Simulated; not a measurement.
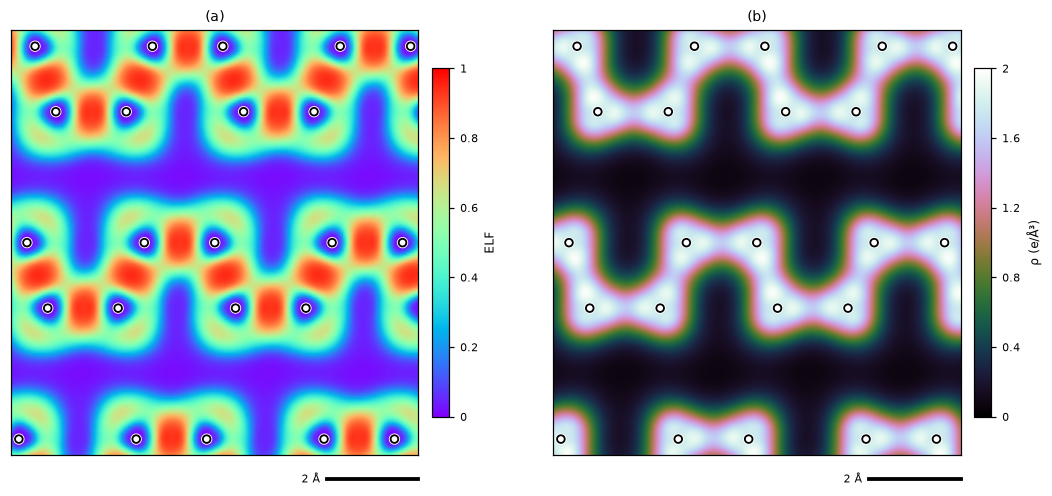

The picture shows: C. (a) ELF; (b) valence pseudo-density on the (11̄0) plane of the conventional cell. Circles mark the nuclei in the plane (C).

Space group P-1; changed on purpose from its base cell (equal xy, yz and zx shear strains of -3 %, PAW files); not relaxed (largest force 0.3 eV/Å); computed pressure about −3 GPa in this cell.

These are results of DFT, PBEsol, PAW with the program's default frozen-core files, scalar-relativistic, not measurements.

The density is the valence pseudo-density of a PAW calculation; it isn't the true density close to the nuclei.

```
CELL_PARAMETERS angstrom
1.22829 2.16529 -0.05168
2.52210 -0.03783 -0.03783
0.06178 0.06178 -4.11860
ATOMIC_POSITIONS crystal
C 0.66667 0.66667 0.93750
C 0.33333 0.33333 0.43750
C 0.66667 0.66667 0.56250
C 0.33333 0.33333 0.06250
```

Question: Interpret the plot.

Answer:
- The section cuts through C sites.
- C–C (1.51 Å): ρ is about 1.7 e/Å³ halfway; the ELF peaks at about 0.95 between the atoms; localised, covalent bonding.
- C–C (1.55 Å): ρ at the midpoint is about 1.6 e/Å³; the ELF peaks at about 0.95 between the atoms, as expected for a shared electron pair.
- Between the atoms the lowest density in this plane is 0.07 e/Å³.

Question: Does the calculation give a band gap?

Answer: It is gapped, with a Kohn–Sham gap of 3.1 eV on the k-point mesh (the band edges may lie off the mesh, which would make the gap smaller).

Time and hardware: the run behind this (4 atoms in its input) needed 12 s of wall time on one thread of Intel Xeon 6975P-C (Granite Rapids), with a peak memory of 0.59 GiB. The command was `dft run input.yaml --threads 1 --pin off --max-ram 6144MiB --backend cpu --events-out ev --progress --plain --runs-dir out`. The host was shared, so the time is rough. The program was a development build.
